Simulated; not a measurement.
# CaMoO4 (powellite, I4_1/a): from the cell to its phonons

Task: relax CaMoO4 (powellite, I4_1/a), then find its harmonic phonons.

Calculated with an electronic-structure code; DFT PBEsol, scalar-relativistic, plane waves, PAW; PAW set soft_1.

**What experiment says.**

“Effect of Gd3+ Substitution on Thermoelectric Power Factor of Paramagnetic Co2+-Doped Calcium Molybdato-Tungstates” (2021, pmc:8269915) reports for CaMoO4, tetragonal scheelite, by powder XRD (undoped, solid-state synthesis): lattice constant a 5.22836 ± 0.00012 Å; lattice constant c 11.4379 ± 0.0004 Å; band gap (direct optical gap from Tauc plot) 3.79 eV [optical gap extrapolated from powder diffuse reflectance; large Urbach tail (0.295 eV)].

Report form: the programs' logs are mostly left out.

**1. The starting structure**

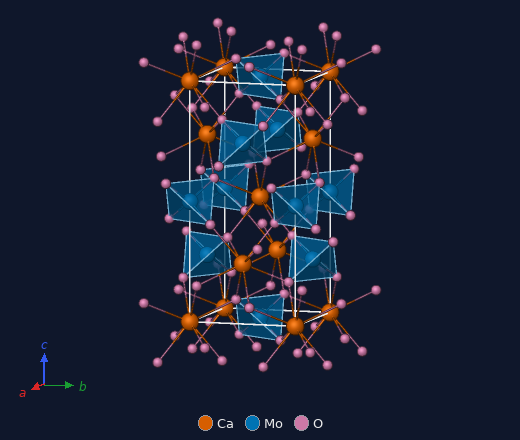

The cell as given, slightly off an axis (calcium orange, molybdenum blue, oxygen pink). This picture shows the conventional cell, with its axes. Some periodic images of atoms are drawn too.

**2. Relaxation**

The cell and atoms are relaxed, since residual forces and stress would shift the frequencies.

input.yaml reads:

```yaml
crystal:
  lattice:
    - [-2.6118, 2.6118, 5.71425]
    - [2.6118, -2.6118, 5.71425]
    - [2.6118, 2.6118, -5.71425]
  atoms:
    - { symbol: Ca, position: [0.75, 0.25, 0.5] }
    - { symbol: Ca, position: [0.0, 0.0, 0.0] }
    - { symbol: Mo, position: [0.25, 0.75, 0.5] }
    - { symbol: Mo, position: [0.5, 0.5, 0.0] }
    - { symbol: O, position: [0.57776, 0.98246, 0.89142] }
    - { symbol: O, position: [0.73246, 0.34104, 0.9047] }
    - { symbol: O, position: [0.09104, 0.68634, 0.10858] }
    - { symbol: O, position: [0.43634, 0.82776, 0.0953] }
    - { symbol: O, position: [0.17224, 0.26754, 0.60858] }
    - { symbol: O, position: [0.01754, 0.90896, 0.5953] }
    - { symbol: O, position: [0.65896, 0.56366, 0.39142] }
    - { symbol: O, position: [0.31366, 0.42224, 0.4047] }
kpoints:
  mp_grid: { grid: [6, 6, 6] }
hamiltonian:
  xc: pbesol
  pseudopotentials: { kind: paw, paw: { folder: soft_1 }, xc_functional: pbe }
scf:
  occupations: { method: gaussian, width: 0.02 }
output:
  forces: true
  stress: true
  eigenvalues: true
relax:
  adjacent_minimum: "off"
  f_tol: 0.005
  max_steps: 80
  cell: { stress_tol: 0.05 }
```

On the command line:

```console
$ dft run input.yaml --threads 4 --pin off --max-ram 8192MiB --backend cpu --events-out ev --progress --plain --runs-dir out
```

It took 41 s on 4 threads of Arm Neoverse V1, shared host; peak memory 0.72 GiB.

Step by step:

```
step  energy less that of the first step (eV)  largest force component (eV/Å)  pressure (GPa)  volume (Å³)
   1                                   0.0000                          0.1679           -0.29       155.92
   2                                  -0.0245                          0.0330            0.37       153.03
   3                                  -0.0244                          0.0062           -0.07       153.31
   4                                  -0.0245                          0.0025           -0.01       153.27
   5                                  -0.0189                          0.0026           -0.08       153.27
   6                                  -0.0193                          0.0017            0.01       153.12
   7                                  -0.0190                          0.0017            0.01       153.12
```

The log counts 2 steps on a newly chosen plane-wave basis, not all of them marked here; energy and pressure can jump at such steps.

The run keeps the 8 symmetry operations that it works with, so distortions that break them were not tested.

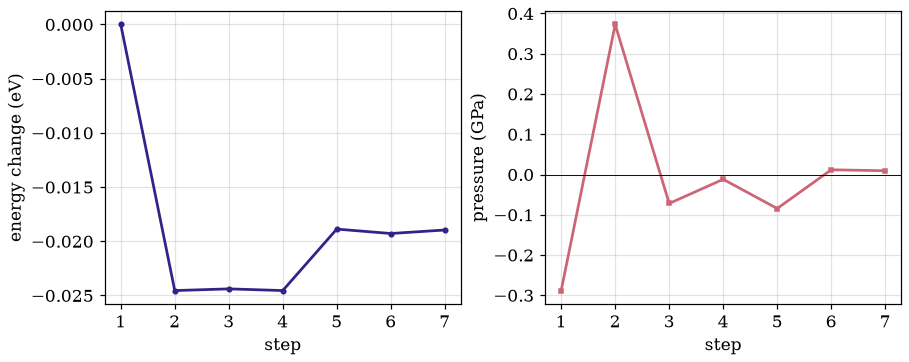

Energy and pressure along the relaxation.

```
conventional cell, symmetrised  before   after  change
                         a (Å)   5.224   5.204  -0.4 %
                         b (Å)   5.224   5.204  -0.4 %
                         c (Å)  11.428  11.306  -1.1 %
              volume (Å³/atom)   12.99   12.76  -1.8 %
```

The atoms that moved most (Å, as changes of fractional coordinates times the final cell):

```
atom      dx      dy      dz  length
 O10  -0.002  -0.020  -0.013   0.024
 O12   0.002   0.020  -0.013   0.024
  O9  -0.020   0.002  -0.013   0.024
  O8  -0.002  -0.020   0.013   0.024
 O11   0.020  -0.002  -0.013   0.024
  O7  -0.020   0.002   0.013   0.024
  O6   0.002   0.020   0.013   0.024
  O5   0.020  -0.002   0.013   0.024
```

Numbers from this step:

| Property | Result |
| --- | --- |
| pressure | 0.009378 GPa |
| gap on the k-mesh | 3.378 eV |
| volume per atom | 12.76 Å³ |
| direct gap on mesh | 3.378 eV |

In this step the volume went from 12.99 to 12.76 Å³/atom.

**3. Tight relaxation**

Phonons need a cell at rest on their own settings, so the relaxation is repeated with tight tolerances on forces and stress, using the mesh and the filling of the phonon run that follows.

input.yaml reads:

```yaml
crystal:
  lattice:
    - [-2.6021859819, 2.6021859819, 5.653207759]
    - [2.6021859819, -2.6021859819, 5.653207759]
    - [2.6021859819, 2.6021859819, -5.653207759]
  atoms:
    - { symbol: Ca, position: [0.75, 0.25, 0.5] }
    - { symbol: Ca, position: [0.0, 0.0, 0.0] }
    - { symbol: Mo, position: [0.25, 0.75, 0.5] }
    - { symbol: Mo, position: [0.5, 0.5, 0.0] }
    - { symbol: O, position: [0.5786065029, 0.9874868344, 0.8949776352] }
    - { symbol: O, position: [0.7374868344, 0.3425091992, 0.9088803315] }
    - { symbol: O, position: [0.0925091992, 0.6836288677, 0.1050223648] }
    - { symbol: O, position: [0.4336288677, 0.8286065029, 0.0911196685] }
    - { symbol: O, position: [0.1713934971, 0.2625131656, 0.6050223648] }
    - { symbol: O, position: [0.0125131656, 0.9074908008, 0.5911196685] }
    - { symbol: O, position: [0.6574908008, 0.5663711323, 0.3949776352] }
    - { symbol: O, position: [0.3163711323, 0.4213934971, 0.4088803315] }
kpoints:
  mp_grid: { grid: [6, 6, 6] }
hamiltonian:
  xc: pbesol
  pseudopotentials: { kind: paw, paw: { folder: soft_1 }, xc_functional: pbe }
scf:
  occupations: { method: fixed }
output:
  forces: true
  stress: true
  eigenvalues: true
relax:
  adjacent_minimum: "off"
  f_tol: 0.001
  max_steps: 60
  cell: { stress_tol: 0.01 }
```

Run time: 19 s. Hardware: 4 threads; peak memory 0.71 GiB; 74 s of CPU time.

Little changed from the start: no atom moved by 0.005 Å and no cell edge by 0.1 %.

This step gave:

```
pressure : 5.72e-4 GPa
```

The largest force component left is 0.53 meV/Å and the pressure is 0.001 GPa, within the tolerances set. The cell now holds 12.76 Å³/atom.

**4. Linear response at the zone centre**

The zone centre is the only wavevector solved here; it holds the modes that light can see, as far as symmetry allows. The response to a homogeneous field gives the Born charges and the dielectric tensor.

input.yaml reads:

```yaml
crystal:
  lattice:
    - [-2.6022481478, 2.6022481478, 5.6531069705]
    - [2.6022481478, -2.6022481478, 5.6531069705]
    - [2.6022481478, 2.6022481478, -5.6531069705]
  atoms:
    - { symbol: Ca, position: [0.75, 0.25, 0.5] }
    - { symbol: Ca, position: [0.0, 0.0, 0.0] }
    - { symbol: Mo, position: [0.25, 0.75, 0.5] }
    - { symbol: Mo, position: [0.5, 0.5, 0.0] }
    - { symbol: O, position: [0.5786254841, 0.987463699, 0.894959321] }
    - { symbol: O, position: [0.737463699, 0.3425043779, 0.9088382149] }
    - { symbol: O, position: [0.0925043779, 0.6836661631, 0.105040679] }
    - { symbol: O, position: [0.4336661631, 0.8286254841, 0.0911617851] }
    - { symbol: O, position: [0.1713745159, 0.262536301, 0.605040679] }
    - { symbol: O, position: [0.012536301, 0.9074956221, 0.5911617851] }
    - { symbol: O, position: [0.6574956221, 0.5663338369, 0.394959321] }
    - { symbol: O, position: [0.3163338369, 0.4213745159, 0.4088382149] }
kpoints:
  mp_grid: { grid: [6, 6, 6] }
hamiltonian:
  xc: pbesol
  pseudopotentials: { kind: paw, paw: { folder: soft_1 }, xc_functional: pbe }
scf:
  occupations: { method: fixed }
output:
  eigenvalues: true
phonons:
  method: dfpt
  dielectric: true
  rigid_motions: translations
```

It took 9.7 min on 4 threads; peak memory 4.1 GiB; 38 min of CPU time.

Numbers from this step:

- sum-rule residual before enforcement: 6.16e-5 eV/Å²
- miss of the charge sum rule: 2.53e-6 e
- point group: 4/m
- highest optical mode at the zone centre (no LO-TO term): 877.8 cm⁻¹
- lowest optical zone-centre mode: 104.7 cm⁻¹
- mean high-frequency dielectric constant: 4.078
- largest Born charge (third of the trace): 4.514 e
- mean static dielectric constant: 11.96
- top of the zone-centre spectrum with the field: 899.6 cm⁻¹

Without the LO-TO term. Patterns of degenerate modes are one choice out of their space. Modes at Γ, with each element's share of the kinetic energy; the lowest 24 and highest 6 of 36:

```
mode  frequency (cm⁻¹)  symmetry  Ca %  Mo %  O %
   1               0.0  acoustic    20    48   32
   2               0.0  acoustic    20    48   32
   3               0.0  acoustic    20    48   32
   4             104.7        Bg     3    73   24
   5             142.7        Eu     1     3   96
   6             142.7        Eu     1     3   96
   7             142.8        Eg     9    62   29
   8             142.8        Eg     9    62   29
   9             185.1        Eg    87     5    8
  10             185.1        Eg    87     5    8
  11             186.3        Au    64    27    9
  12             196.8        Eu    77    15    9
  13             196.8        Eu    77    15    9
  14             205.1        Ag     0     0  100
  15             210.2        Bg    92     1    7
  16             237.1        Au    15     5   80
  17             255.9        Bu     0     0  100
  18             265.3        Eg     4     7   89
  19             265.3        Eg     4     7   89
  20             303.8        Eu     2    12   86
  21             303.8        Eu     2    12   86
  22             311.6        Ag     0     0  100
  23             319.8        Bg     4     1   95
  24             383.1        Bg     0     4   96
  31             787.3        Eu     0    22   78
  32             788.3        Eg     0    20   79
  33             788.3        Eg     0    20   79
  34             836.5        Bg     1    21   78
  35             875.4        Ag     0     0  100
  36             877.8        Bu     0     0  100
```

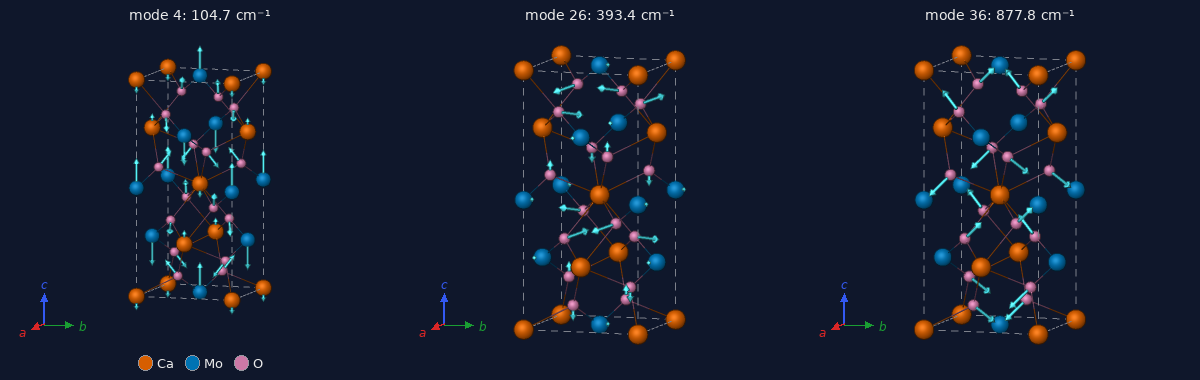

Displacement patterns of modes 4, 26 and 36 at Γ; arrows are exaggerated. Some periodic images of atoms are drawn too.

Optical modes at the zone centre, without and with the macroscopic field of the longitudinal modes; each column is sorted by frequency, so a row need not hold one and the same mode. Modes with and without the field, by row:

```
rank among optical modes  no field (cm⁻¹)  q along (1, 0, 0) (cm⁻¹)  q along (0, 0, 1) (cm⁻¹)
                       1            104.7                     104.7                     104.7
                       2            142.7                     142.7                     142.7
                       3            142.7                     142.8                     142.7
                       4            142.8                     142.8                     142.8
                       5            142.8                     148.6                     142.8
                       6            185.1                     185.1                     185.1
                       7            185.1                     185.1                     185.1
                       8            186.3                     186.3                       192
                       9            196.8                     196.8                     196.8
                      10            196.8                     205.1                     196.8
                      11            205.1                     210.2                     205.1
                      12            210.2                     237.1                     210.2
                      13            237.1                     255.6                     255.9
                      14            255.9                     255.9                     265.3
                      15            265.3                     265.3                     265.3
                      16            265.3                     265.3                     303.8
                      17            303.8                     303.8                     303.8
                      18            303.8                     311.6                     305.9
                      19            311.6                     319.8                     311.6
                      20            319.8                     348.8                     319.8
                      21            383.1                     383.1                     383.1
                      22            393.4                     393.4                     393.4
                      23            393.4                     393.4                     393.4
                      24            416.8                     416.8                     417.8
                      25            417.8                     417.8                     431.2
                      26            767.3                     767.3                     787.3
                      27            787.3                     787.3                     787.3
                      28            787.3                     788.3                     788.3
                      29            788.3                     788.3                     788.3
                      30            788.3                     836.5                     836.5
                      31            836.5                     875.4                     875.4
                      32            875.4                     877.8                     877.8
                      33            877.8                     899.6                       884
```

Born charge (rows field, columns displacement) (e), principal values of the symmetric part by kind of site:

```
atom  atoms with these values    low  middle   high   mean
 Ca1                        2   2.73    3.03   3.03   2.93
 Mo3                        2   4.37    4.37   4.80   4.51
  O5                        8  -3.32   -1.21  -1.05  -1.86
```

In full for O5:

```
-1.57 -0.71 -0.65
-0.78 -2.13 -0.72
-0.51 -0.87 -1.88
```

High-frequency dielectric tensor:

```
4.06 0.00 0.00
0.00 4.06 0.00
0.00 0.00 4.11
```

Static dielectric tensor (ions relaxed, fixed cell):

```
12.78  0.00  0.00
 0.00 12.78  0.00
 0.00  0.00 10.32
```

Transverse modes. Lines of the infrared spectrum (strongest = 100):

```
position (cm⁻¹)  lines merged  relative intensity
            105             1                 0.0
            143             2                 4.5
            185             1                 0.0
            186             1                 2.6
            197             1                  29
            205             1                 0.0
            210             1                 0.0
            237             1                  15
            256             1                 0.0
            265             1                 0.0
            304             1                  12
            312             1                 0.0
            320             1                 0.0
            383             1                 0.0
            393             1                 0.0
            417             1                 3.6
            418             1                 0.0
            767             1                  51
            787             1                 100
            788             1                 0.0
            836             1                 0.0
            875             1                 0.0
            878             1                 0.0
```

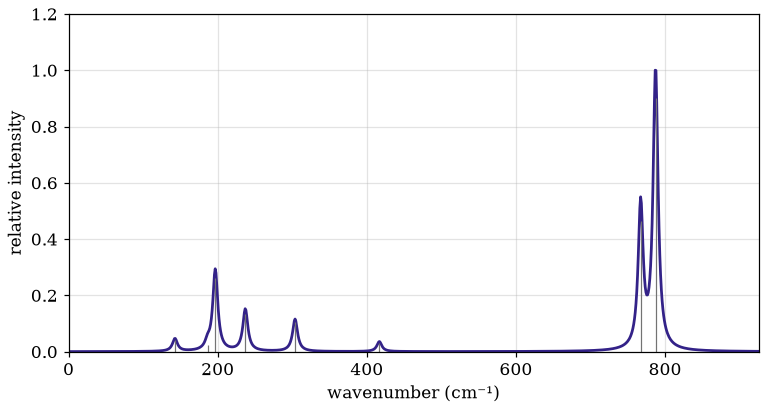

The infrared spectrum, broadened with Lorentzians of width 8 cm⁻¹; bars mark the lines.

Before it was imposed, the acoustic sum rule was missed by 6.2e-5 eV/Å² and the charge sum rule by 2.5e-6 e. Small misses are needed for a sound result but don't prove that mesh and cutoff are converged. The lowest optical mode is real, 105 cm⁻¹.

**5. Summary of results**

| Quantity | Value |
| --- | --- |
| space group after relaxation (within 0.01 Å) | I4_1/a |
| volume per atom | 12.8 Å³ |
| gap on the k-mesh | 3.38 eV |
| highest optical mode at the zone centre (no LO-TO term) | 878 cm⁻¹ |
| top of the zone-centre spectrum with the field | 900 cm⁻¹ |
| lowest optical zone-centre mode | 105 cm⁻¹ |
| mean high-frequency dielectric constant | 4.08 |
| mean static dielectric constant | 12.0 |
| largest Born charge (third of the trace) | 4.51 e |
| imaginary modes at Γ (the only wavevector solved) | none |

**Reading.** The structure is stable against zone-centre distortions, since no mode there is imaginary; other wavevectors were not solved, so zone-boundary instabilities are untested. Without the field, the optical modes at Γ span 105 to 878 cm⁻¹. No dispersion was computed. The highest mode in this list at Γ, 877.8 cm⁻¹, is mostly motion of O (100 % of the kinetic energy). With the macroscopic field of the longitudinal modes the top of the zone-centre spectrum lies at 900 cm⁻¹, against 878 cm⁻¹ without it. Lattice motion raises the mean dielectric constant from 4.078 to 11.96. The strongest infrared line is at 787 cm⁻¹. The PAW files were made for PBE and serve the other functionals too. These are harmonic frequencies at zero temperature: anharmonic shifts, linewidths and thermal expansion are left out.

Calculation against experiment:

| quantity | measured | PBEsol, PAW; PAW set soft_1 |
| --- | --- | --- |
| lattice constant a (Å) | 5.22836 | 5.204 (-0.5 %) |
| lattice constant c (Å) | 11.4379 | 11.306 (-1.2 %) |
| band gap (direct gap) (eV) | 3.79 | 3.38 (-0.41 eV) |

Measured values from pmc:8269915 (2021).

Verdict: The lattice constant a is off by -0.5 %: good agreement. The lattice constant c is off by -1.2 %: fair agreement. The band gap is off by -0.41 eV: fair agreement. Local and semilocal functionals usually give gaps below the measured ones. An optical gap can lie under the band gap by the exciton's binding. Zero-point and thermal motion shift the measured gap. The grades are ours: good and fair within 0.7 and 1.5 % for the lattice constant a and 0.8 and 2 % for the lattice constant c. Zero-point motion and thermal expansion are not in the computed lattice constants.

[Logs are printed without paths, hosts, clocks, repeated set-up lines and the standing remarks that a program may print on its own settings, such as how far it seeks lower states.]

[Hosts, paths, dates, database ids (printed as entryN), source tags and the programs' standing remarks are cut or masked in the printed files.]
